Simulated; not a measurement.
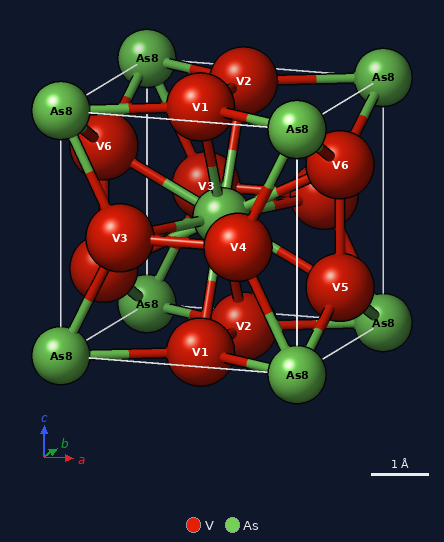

Fig. 1: The structure (ball-and-stick view of the cell of the calculation, seen slightly off an axis; atoms are numbered from 1 in the order of the input). Near neighbours in the crystal (not all of them lie inside the picture): V has 4 As at 2.49 Å and 2 V at 2.23 Å; As has 12 V at 2.49 Å.

**Single-point calculation of V3As**

System: V3As (8 atoms in the cell).
Method: DFT PBEsol, scalar-relativistic, plane waves, PAW, no spin polarisation.

The structure derives from a Materials Project entry. Figures and captions count atoms from 1; the log counts them from 0 in places.

**Input**
```yaml
crystal:
  lattice:
    - [4.4624439556, 0.0, 0.0]
    - [0.0, 4.4624439556, 0.0]
    - [0.0, 0.0, 4.4624439556]
  atoms:
    - { symbol: V, position: [0.5, 0.25, 0.0] }
    - { symbol: V, position: [0.5, 0.75, 0.0] }
    - { symbol: V, position: [0.25, 0.0, 0.5] }
    - { symbol: V, position: [0.75, 0.0, 0.5] }
    - { symbol: V, position: [0.0, 0.5, 0.25] }
    - { symbol: V, position: [0.0, 0.5, 0.75] }
    - { symbol: As, position: [0.5, 0.5, 0.5] }
    - { symbol: As, position: [0.0, 0.0, 0.0] }
basis:
  ecutwfc: 420
  fft_grid_basis: typed
kpoints:
  mp_grid: { grid: [8, 8, 8] }
hamiltonian:
  xc: pbesol
  pseudopotentials: { kind: paw }
scf:
  occupations: { method: gaussian, width: 0.05 }
output:
  forces: true
  stress: true
  eigenvalues: true
  bader: true
  write_density: true
  volumetric_format: npy
  elf: true
```

Run on 2 threads of Arm Neoverse N1, 98 GiB of memory available, shared host.

Launched with:
```bash
dft run input.yaml --threads 2 --pin off --max-ram 4096MiB --backend cpu --events-out ev --progress --plain --runs-dir out
```

**What the program printed**
```
Engine: dft, aarch64-unknown-linux-gnu
Pseudopotentials: kind: paw
Pseudopotential: V, paw, valence charge 13, recommended cutoff 420 eV (normal), V.paw
Pseudopotential: As, paw, valence charge 15, recommended cutoff 420 eV (normal), As.paw
Functional definition: PBEsol
  exchange = pbesol_x
  correlation = pbesol_c
Crystal: 8 atoms, lattice volume = 88.862 Å³
Basis set: ecut = 420 eV, 1743 PW (Γ), exchange–correlation on 60×60×60 points (8 copies of the dense FFT grid, shifted against one another)
Bands: 65, of which v1, the nominal top of the filled ones, is band 54 counted from 1 (53 counted from 0)
Symmetry: 48 space group operations
Space group: Pm-3n (ITA 223), of the structure as read, at distance tolerance 4.5e-5 Å
k-points: 35 of 512
Non-local potential: V, projectors of the file, l = 0: 3, l = 1: 2, l = 2: 3, l = 3: 1
Non-local potential: As, projectors of the file, l = 0: 2, l = 1: 2, l = 2: 3, l = 3: 1
PAW form: soft (Blöchl's): semilocal exchange-correlation on the pseudo side does not see the compensation charge
PAW frozen core: V, regenerated for the run's functional, and the local potential with it (the file was generated under x = pbe(κ = 0.804, μ = 0.2195149727645171), c = pbe(β = 0.06672455060314922))
PAW frozen core: As, regenerated for the run's functional, and the local potential with it (the file was generated under x = pbe(κ = 0.804, μ = 0.2195149727645171), c = pbe(β = 0.06672455060314922))
PAW one-centre angular grid: V, 590 points (default); XC on 64 Gauss nodes
PAW one-centre angular grid: As, 590 points (default); XC on 64 Gauss nodes
Initial density: superposition of atomic densities (neutral atoms: chi_scale 0, normalization atom), corrected by the library's trained network
Initial wavefunctions: pseudopotential atomic-orbital guess
Functional: x = pbesol(κ = 0.804, μ = 0.12345679012345678), c = pbesol(β = 0.046)
SCF iter   1: F=—  HF=-26940.534519 eV  |F-HF|=—  |Δ(HF+E_count)|=         —  Δρ=1.26e-2  dr2=1.04e-1  ethr=1.77e-3  ⟨swp⟩=5.6  Hψ=7325  notcnv=0  defer=1
preconditioner: auto → Kerker (q_TF=auto, 2.818 Å⁻¹)  [metal: Δε(μ)=0.013 eV  Ē_g=25.036 eV  σ=0.050 eV  W_gap=0.15  n_scr=32 (ndim 8)  ℏωp=38.6 eV  f_vac=0.000  D(μ)=4.44/eV (n_scr^D=32)]
SCF iter   2: F=—  HF=-26940.503444 eV  |F-HF|=—  |Δ(HF+E_count)|=   3.11e-2  Δρ=4.82e-3  dr2=1.62e-2  ethr=9.67e-5  ⟨swp⟩=2.8  Hψ=4248  notcnv=0  defer=158
SCF iter   3: F=—  HF=-26940.499558 eV  |F-HF|=—  |Δ(HF+E_count)|=   3.89e-3  Δρ=1.40e-3  dr2=1.42e-3  ethr=1.50e-5  ⟨swp⟩=2.0  Hψ=2678  notcnv=0  defer=158
SCF iter   4: F=—  HF=-26940.499342 eV  |F-HF|=—  |Δ(HF+E_count)|=   2.16e-4  Δρ=2.99e-4  dr2=7.06e-5  ethr=1.32e-6  ⟨swp⟩=2.0  Hψ=2821  notcnv=0  defer=158
SCF iter   5: F=—  HF=-26940.499524 eV  |F-HF|=—  |Δ(HF+E_count)|=   1.82e-4  Δρ=1.27e-4  dr2=1.88e-5  ethr=6.54e-8  ⟨swp⟩=2.0  Hψ=2793  notcnv=0  defer=158
SCF iter   6: F=—  HF=-26940.499513 eV  |F-HF|=—  |Δ(HF+E_count)|=   1.18e-5  Δρ=3.48e-5  dr2=6.30e-7  ethr=1.74e-8  ⟨swp⟩=2.0  Hψ=3171  notcnv=0  defer=158
SCF iter   7: F=-26940.499513 eV  HF=-26940.499513 eV  |F-HF|=1.79e-8  |Δ(HF+E_count)|=   5.82e-7  Δρ=6.56e-6  dr2=2.44e-8  ethr=9.26e-11  ⟨swp⟩=8.4  Hψ=9032  notcnv=0
SCF 1 converged in 7 iterations: F = -26940.499513 eV  dr2 = 2.44e-8
  greatest PAW one-centre occupation: 1.000 electrons in one spin orbital (limit 2), on the V atom at site 3 (counted from 0), in its partial waves of l = 0
```

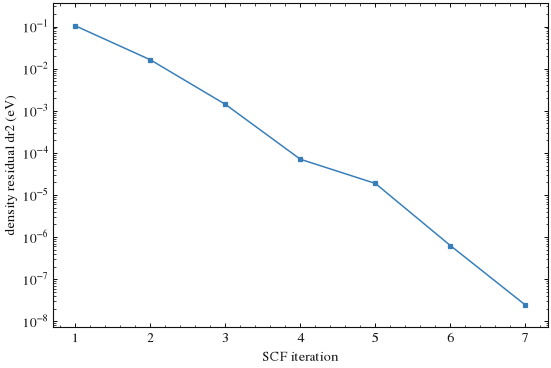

Fig. 2: Convergence of the self-consistent field: density residual dr2 against the SCF iteration. The residual falls at every step.

```
SCF converged after 7 iterations
Free energy (F): -26940.499513 eV
Harris-Foulkes:  -26940.499513 eV  (|F-HF|=1.79e-8)
Internal energy: -26940.493987 eV  (E = F + TS)
E sigma→0 (E₀):  -26940.496750 eV
Entropy (-TS):   -0.005526 eV (-0.691 meV/atom)
Fermi energy:    21.299841 eV
--- Per-component energies (eV) ---
  E_band       = -660.698235
  E_kinetic    = 2284.497588
  E_local      = -6523.204680  (includes V_loc(G=0)·N_el)
  E_nonlocal   = -1586.594018
  E_hartree    = 3546.310329
  E_xc         = -955.317556
  E_vxc        = -1176.007508  (∫ρ·V_xc dr)
  E_paw        = -10122.978807  (= ΣΔE_a)
  E_vpaw       = -752.027968  (= ΣTr[D̂ρ^β])
  E_aug_tail   = 0.001629  (compensation charges beyond the density's cutoff)
  E_ewald      = -13586.039404
  E_core_change = 2.830932  (= ΣΔE_core)
  E_smearing   = -0.005526  (= −TS)
  E_closure    = -0.000000  (closes the sum)
  Σ components = -26940.499513   (vs F -26940.499513, Δ=0.00e0)
--- Forces (eV/Å), atoms counted from 1 ---
  atom   1  V     -0.00000000     0.00000000    -0.00000000
  atom   2  V      0.00000000    -0.00000000     0.00000000
  atom   3  V     -0.00000000    -0.00000000     0.00000000
  atom   4  V     -0.00000000     0.00000000     0.00000000
  atom   5  V      0.00000000     0.00000000     0.00000000
  atom   6  V      0.00000000     0.00000000    -0.00000000
  atom   7  As     0.00000000     0.00000000     0.00000000
  atom   8  As     0.00000000     0.00000000    -0.00000000
  max |Σ_I F_I| component: 2.54e-17 eV/Å
--- Stress (GPa, compression-positive) ---
       39.202763       0.000000       0.000000
        0.000000      39.202763       0.000000
        0.000000       0.000000      39.202763
  P = ⅓ Tr σ = 39.2028 GPa (392.028 kbar)
--- Band table (eV; the first three rows and the last of 35) ---
  k-point 0: bands = ["-42.1357", "-41.9801", "-41.9801", "-41.6136", "-41.6136", "-41.6136", "-17.1539", "-17.1539", "-16.9365", "-16.2647", "-16.2647", "-16.2647", "-15.8054", "-15.8054", "-15.8054", "-15.7270", "-15.7270", "-15.7270", "-15.6316", "-15.6316", "-15.6316", "-14.9237", "-14.9237", "-14.9237", "-14.5688", "-14.5688", "-14.5484", "-14.5484", "-14.5273", "-14.5273", "-14.5273", "-14.5148", "-14.5148", "-14.5148", "7.5694", "9.1209", "15.8809", "15.8809", "15.8809", "16.3363", "16.3363", "16.3363", "18.3177", "18.3177", "18.7253", "18.7253", "18.7253", "19.0104", "19.7436", "20.3291", "20.3291", "20.3291", "21.1105", "21.1105", "23.5173", "23.5173", "23.5173", "23.7371", "24.4417", "24.4417", "24.6263", "24.6263", "24.6263", "24.6956", "24.6956"]
  k-point 1: bands = ["-42.1269", "-41.9847", "-41.9696", "-41.6295", "-41.6136", "-41.6136", "-17.1499", "-17.1131", "-16.9106", "-16.2646", "-16.2646", "-16.2424", "-15.8220", "-15.8220", "-15.7989", "-15.7507", "-15.7013", "-15.7013", "-15.6383", "-15.6359", "-15.6359", "-15.0142", "-14.9253", "-14.9253", "-14.5677", "-14.5637", "-14.5476", "-14.5476", "-14.5292", "-14.5292", "-14.5269", "-14.5173", "-14.5173", "-14.5153", "7.6592", "9.0970", "15.8587", "15.9078", "15.9078", "16.0841", "16.3775", "16.3775", "18.1216", "18.5517", "18.7572", "18.7572", "18.8806", "19.1114", "19.7779", "20.3252", "20.3314", "20.3314", "21.1283", "21.1491", "23.3106", "23.4523", "23.4523", "23.9887", "24.2367", "24.3211", "24.5203", "24.5203", "24.5563", "24.6342", "24.6342"]
  k-point 2: bands = ["-42.1039", "-41.9979", "-41.9374", "-41.6743", "-41.6136", "-41.6136", "-17.1386", "-17.0741", "-16.7539", "-16.2646", "-16.2646", "-16.1819", "-15.8419", "-15.8419", "-15.8150", "-15.7802", "-15.6656", "-15.6656", "-15.6572", "-15.6397", "-15.6397", "-15.2645", "-14.9291", "-14.9291", "-14.5649", "-14.5570", "-14.5452", "-14.5443", "-14.5356", "-14.5356", "-14.5256", "-14.5215", "-14.5215", "-14.5167", "7.9064", "9.0164", "15.6003", "15.6674", "15.9439", "15.9439", "16.5216", "16.5216", "18.1160", "18.8550", "18.8550", "19.0336", "19.0693", "19.3859", "19.8730", "20.2712", "20.2712", "20.3044", "21.1250", "21.1385", "22.6240", "23.3232", "23.3232", "23.9890", "24.0829", "24.1126", "24.2363", "24.2363", "24.4156", "24.5698", "24.5698"]
  k-point 34: bands = ["-41.8267", "-41.8267", "-41.8267", "-41.8267", "-41.8267", "-41.8267", "-16.1958", "-16.1958", "-16.1254", "-16.1254", "-16.1254", "-16.1254", "-16.1254", "-16.1254", "-15.7548", "-15.7548", "-15.7548", "-15.7548", "-15.7548", "-15.7548", "-15.7206", "-15.7206", "-15.7206", "-15.7206", "-14.5520", "-14.5520", "-14.5520", "-14.5520", "-14.5520", "-14.5520", "-14.5264", "-14.5264", "-14.5264", "-14.5264", "9.1751", "9.1751", "15.9201", "15.9201", "15.9201", "15.9201", "15.9201", "15.9201", "19.4997", "19.4997", "19.4997", "19.4997", "19.4997", "19.4997", "21.0054", "21.0054", "21.0054", "21.0054", "21.1970", "21.1970", "21.1970", "21.1970", "21.1970", "21.1970", "23.6162", "23.6162", "23.6162", "23.6162", "23.6162", "23.6162", "24.2518"]
--- Bader charges: 8 sites ---
  site symbol  charge [e]  shift [e]
     0      V      0.4269     0.0002
     1      V      0.4269     0.0002
     2      V      0.4269     0.0002
     3      V      0.4269     0.0002
     4      V      0.4269     0.0002
     5      V      0.4269     0.0002
     6     As     -1.2806     0.0007
     7     As     -1.2807     0.0007
  estimated error of the sums over rays = 4.9e-4 e
```

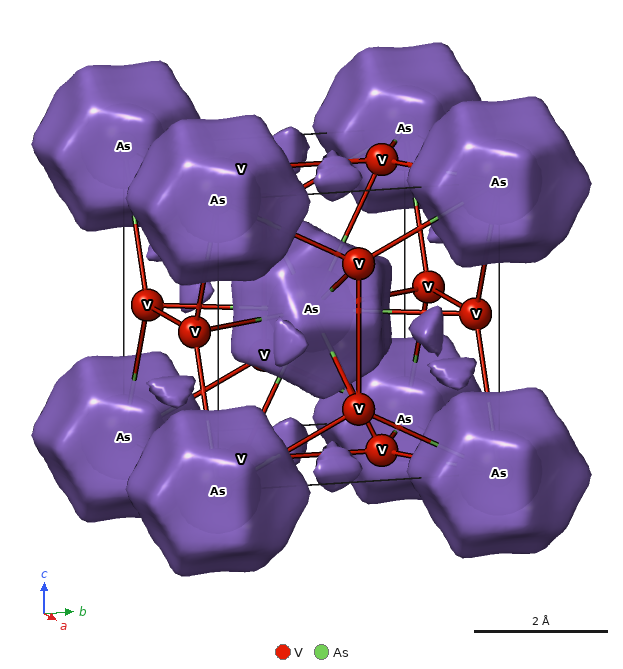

Fig. 3: Isosurface of the ELF at 0.5 (purple), seen slightly off an axis. Only the valence region is drawn (cores and ρ < 0.01 e/Å³ removed). Sticks mark near contacts. The outline is the cell set on symmetry axes. Profiles from the grid: V–V (2.23 Å): the ELF is about 0.25 at the midpoint (no shared electron pair). V–As (2.49 Å): the ELF is about 0.30 at the midpoint (no shared pair; the contact is polar). In a PAW calculation such maps are meaningful between the atoms, not at the nuclei.

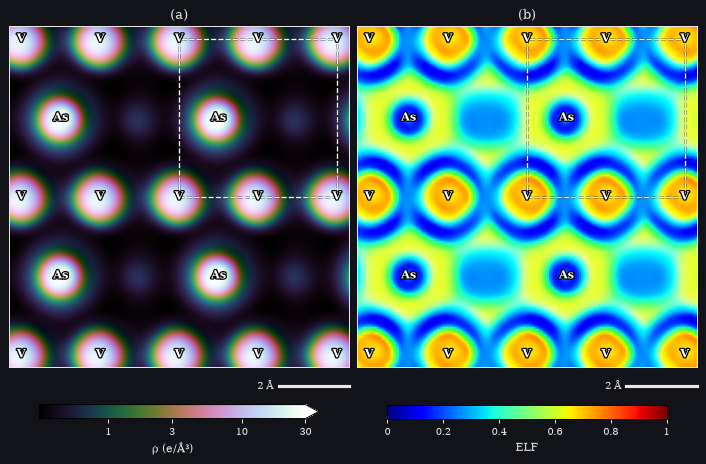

Fig. 4: (a) valence charge density (pseudo); (b) ELF on the (001) plane of the conventional cell. V–V (2.23 Å): the density is about 0.57 e/Å³ at the midpoint; the ELF is about 0.25 at the midpoint; no localised pair between them. V–As (2.49 Å): the density is about 0.4 e/Å³ at the midpoint; the ELF is about 0.30 at the midpoint; no shared pair; the contact is polar. Away from the nuclei the density in this plane falls to 0.31 e/Å³ at its lowest. The strong features right at V lie inside the PAW spheres (semicore, d or f shells) and say nothing about bonding.

**Key numbers**

- outcome: converged
- space group (tolerance 0.01 Å): Pm-3n (223)
- electrons treated: 108
- free energy: −26940.4995 eV
- Fermi energy: 21.300 eV
- gap on the k-point mesh: none (metallic)
- pressure: 39.20 GPa
- largest force (length of the vector): under 0.001 eV/Å
- wall time: 58 s (CPU time 1.9 min)
- peak memory: 0.48 GiB

**Notes**

The run has no spin polarisation, so a magnetic state may lie lower. The cell is under a pressure of 39 GPa at this level, so it is not at its equilibrium volume.
